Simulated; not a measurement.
# MoS2 (P-3m1): phonons up a ladder of methods, part 3 of 3

Aim: how much do the phonons of MoS2 (P-3m1) hang on the functional and the potentials, and what does each cost?

DFT PBEsol, scalar-relativistic, plane waves, PAW; PAW set soft_1 (the session's first sound run).

So far, highest optical mode at the zone centre (no LO-TO term) (cm⁻¹): step 5 (phonons at this level, cutoff 420 eV, level PBEsol, PAW …) 398; step 7 (LDA, PAW; PAW set soft_1, cell volume -5.6 %) 401.

### Step 8. Relaxation at the next level, cutoff 500 eV, level r2SCAN, PAW; PAW set soft 1 (continued)

Level of this step: DFT r2SCAN, scalar-relativistic, plane waves, PAW; PAW set soft_1.

The steps of the relaxation:

| step | energy less that of the first step (eV) | largest force component (eV/Å) | pressure (GPa) | volume (Å³) |
| --- | --- | --- | --- | --- |
| 1 | 0.0000 | 0.0292 | 4.28 | 52.28 |
| 2 | -0.0178 | 0.2964 | -0.98 | 60.08 |
| 3 | -0.0541 | 0.0191 | -0.19 | 57.10 |
| 4 | -0.0547 | 0.0048 | -0.03 | 56.61 |
| 5 | -0.0548 | 0.0060 | 0.04 | 56.48 |
| 6 | -0.0549 | 0.0026 | -0.02 | 56.38 |
| 7 | -0.0549 | 0.0001 | 0.00 | 56.35 |
| 8* | -0.0556 | 0.0001 | 0.00 | 56.35 |

Relaxation steps marked * repeat the geometry before them on a plane-wave basis chosen anew for their cell, so energy and pressure can jump there.

The run keeps the 12 symmetry operations that it works with, so distortions that break them were not tested.

| conventional cell, symmetrised | before | after | change |
| --- | --- | --- | --- |
| a (Å) | 3.141 | 3.228 | +2.8 % |
| b (Å) | 3.141 | 3.228 | +2.8 % |
| c (Å) | 6.119 | 6.246 | +2.1 % |
| volume (Å³/atom) | 17.43 | 18.78 | +7.8 % |

The atoms that moved most (Å, as changes of fractional coordinates times the final cell):

| atom | dx | dy | dz | length |
| --- | --- | --- | --- | --- |
| S3 | 0.000 | 0.000 | -0.073 | 0.073 |
| S2 | 0.000 | 0.000 | 0.073 | 0.073 |

The relaxed structure:

```xyz
3
Lattice="3.2278 0.0000 0.0000 -1.6139 2.7954 0.0000 0.0000 0.0000 6.2456" Properties=species:S:1:pos:R:3 pbc="T T T"
Mo    0.0000    0.0000    3.1228
S     0.0000    1.8636    1.5769
S     1.6139    0.9318    4.6687
```

Numbers from this step:

```
pressure        : 0.004001 GPa
volume per atom : 18.78 Å³
```

The volume is 18.78 Å³/atom, +7.8 % against the base level.

The cell grew by 7.8 % in volume. First to last step the energy falls by 0.056 eV, across changes of basis; the largest move, 0.07 Å, is that of S3 and 1 other atom alike.

### Step 9. Phonons at this level, cutoff 500 eV, level r2SCAN, PAW; PAW set soft 1

Phonons at this level's own cell.

input.yaml

```yaml
crystal:
  lattice:
    - [3.2278011067, 0.0, 0.0]
    - [-1.6139005533, 2.7953577568, 0.0]
    - [0.0, 0.0, 6.2456219516]
  atoms:
    - { symbol: Mo, position: [0.0, 0.0, 0.5] }
    - { symbol: S, position: [0.3333333333, 0.6666666667, 0.2524810398] }
    - { symbol: S, position: [0.6666666667, 0.3333333333, 0.7475189602] }
kpoints:
  mp_grid: { grid: [15, 15, 8] }
hamiltonian:
  xc: r2scan
  pseudopotentials: { kind: paw, paw: { folder: soft_1 } }
scf:
  occupations: { method: methfessel_paxton, width: 0.2 }
output:
  eigenvalues: true
phonons:
  method: dfpt
```

Launch:

```sh
$ dft run input.yaml --threads 8 --pin off --max-ram 16384MiB --backend cpu --events-out ev --progress --plain --runs-dir out
```

Numbers of over 12 decimals in the logs are rounded to 6 here.

Output:

```text
[...]
Crystal: 3 atoms, lattice volume = 56.353 Å³
Basis set: ecut = 500 eV, 1421 PW (Γ), exchange–correlation on 120×120×240 points (125 copies of the dense FFT grid, shifted against one another)
Bands: 17, of which v1, the nominal top of the filled ones, is band 13 counted from 1 (12 counted from 0)
Symmetry: 12 space group operations
k-points: 488 of 1800 (irreducible under 2 space group operations, time reversal used)
[...]
k-point 2: bands = [... 9 lower, 7.2045, 9.1924, 9.1924, 9.7475, 9.7475, 9.8163, 13.6136, 13.6136]
  k-point 487: bands = [... 9 lower, 5.7679, 6.1495, 7.3108, 9.8051, 10.8148, 11.7532, 12.5242, 14.4516]
[...]
ASR residual: 7.440e-4 → 0.000e0 eV/Å²; symmetrization residual: 3.378e-6 eV/Å²
  ASR residual per site (eV/Å²): 1.59e-5 7.44e-4 7.44e-4
  Γ frequencies (cm⁻¹): 0.00 0.00 0.00 206.08 206.08 263.82 263.82 369.97 400.68
[...]
[key lines of the parts left out:]
SCF converged after 13 iterations
Free energy (F): -6781.299233 eV
Fermi energy:    10.231415 eV
```

It took 2 min on 8 threads of Arm Neoverse V1, shared host; peak memory 2.3 GiB; 16 min of CPU time.

The highest optical mode at the zone centre (no LO-TO term) is 400.7 cm⁻¹, +2.4 cm⁻¹ against the base run, at a volume +7.8 % from the base. Acoustic zeros apart, the lowest mode solved is real, 206 cm⁻¹.

### Step 10. Comparing the runs

Times are for 8 threads of Arm Neoverse V1, shared host. Results by setting:

| no. | level | highest optical mode at the zone centre (no LO-TO term) (cm⁻¹) | volume per atom (Å³) | lowest optical zone-centre mode (cm⁻¹) | time | memory (GiB) |
| --- | --- | --- | --- | --- | --- | --- |
| 1 | PBEsol, PAW; PAW set soft_1 | 398.3 | 17.43 | 221.7 | 28 s | 1.4 |
| 2 | LDA, PAW; PAW set soft_1 | 400.6 | 16.45 | 221.2 | 25 s | 1.3 |
| 3 | r2SCAN, PAW; PAW set soft_1 | 400.7 | 18.78 | 206.1 | 2 min | 2.3 |

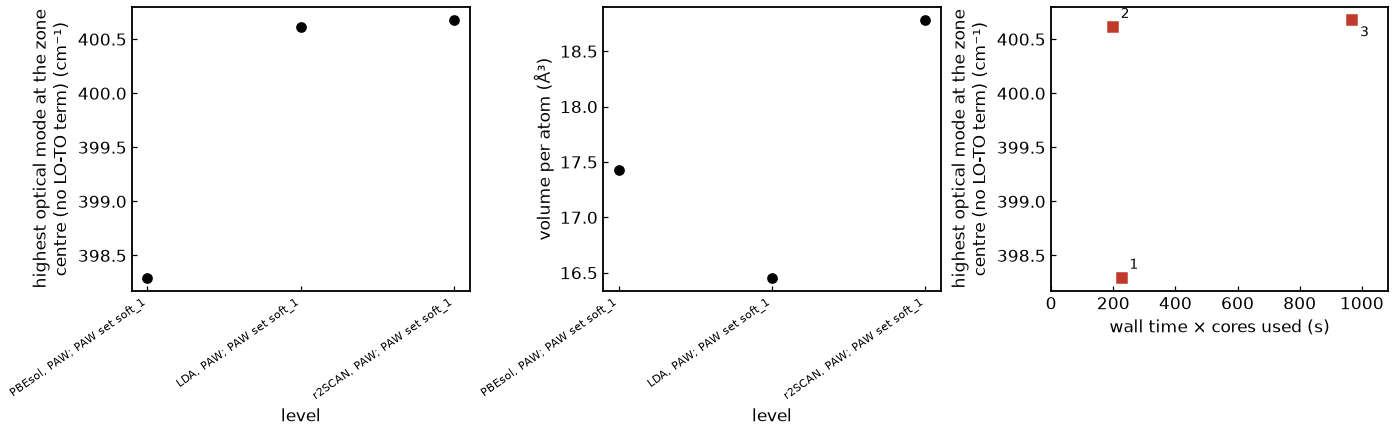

The series as plots; the last panel sets the first result against cost, with the runs numbered as in the table.

### Step 11. The ladder

All rungs together, with their cost.

Cost is the CPU time of the rung's last relaxation and its phonon run. Ladder, by row:

| level | volume (Å³/atom) | gap on mesh (eV) | highest optical mode at Γ (cm⁻¹) | lowest solved mode, acoustic zeros apart (cm⁻¹) | highest frequency (cm⁻¹) | zero-point energy (eV/cell) | mean ε∞ | core-minutes |
| --- | --- | --- | --- | --- | --- | --- | --- | --- |
| PBEsol, PAW; PAW set soft_1 | 17.43 | 0 | 398.3 | 221.7 | – | – | – | 4.7 |
| LDA, PAW; PAW set soft_1 | 16.45 | 0 | 400.6 | 221.2 | – | – | – | 4.9 |
| r2SCAN, PAW; PAW set soft_1 | 18.78 | 0 | 400.7 | 206.1 | – | – | – | 18.5 |

### Step 12. Summary of results

| Quantity | Value |
| --- | --- |
| highest optical mode at the zone centre (no LO-TO term), PBEsol, PAW; PAW set soft_1 | 398 cm⁻¹ |
| highest optical mode at the zone centre (no LO-TO term), LDA, PAW; PAW set soft_1 | 401 cm⁻¹ |
| highest optical mode at the zone centre (no LO-TO term), r2SCAN, PAW; PAW set soft_1 | 401 cm⁻¹ |

In words: By the CPU time of the phonon run, the cheapest rung within 2 % of the dearest one (r2SCAN, PAW; PAW set soft_1, 401 cm⁻¹) in this frequency is LDA, PAW; PAW set soft_1 (401 cm⁻¹). Cost alone does not say which rung is right; that takes a measurement or a higher method. Across the rungs the highest optical mode at the zone centre (no LO-TO term) spans 398 cm⁻¹ (PBEsol, PAW; PAW set soft_1) to 401 cm⁻¹ (r2SCAN, PAW; PAW set soft_1), a spread of 0.6 % of the base value, while the cell spans 16.45 (LDA, PAW; PAW set soft_1) to 18.78 Å³/atom (r2SCAN, PAW; PAW set soft_1). The phonon runs cost from 2.9 min (LDA, PAW; PAW set soft_1) to 16 min (r2SCAN, PAW; PAW set soft_1) of CPU time. The lowest optical mode at Γ spans 206 cm⁻¹ (r2SCAN, PAW; PAW set soft_1) to 222 cm⁻¹ (PBEsol, PAW; PAW set soft_1). With no gap, or one that is small against the smearing, the frequencies hang on the k mesh and the smearing, most of all near Kohn anomalies. The PAW files were made for PBE and serve the other functionals too. These are harmonic frequencies at zero temperature: anharmonic shifts, linewidths and thermal expansion are left out.

[Logs are printed without paths, hosts, clocks, repeated set-up lines and the standing remarks that a program may print on its own settings, such as how far it seeks lower states.]

[Hosts, paths, dates, database ids (printed as entryN), source tags and the programs' standing remarks are cut or masked in the printed files.]
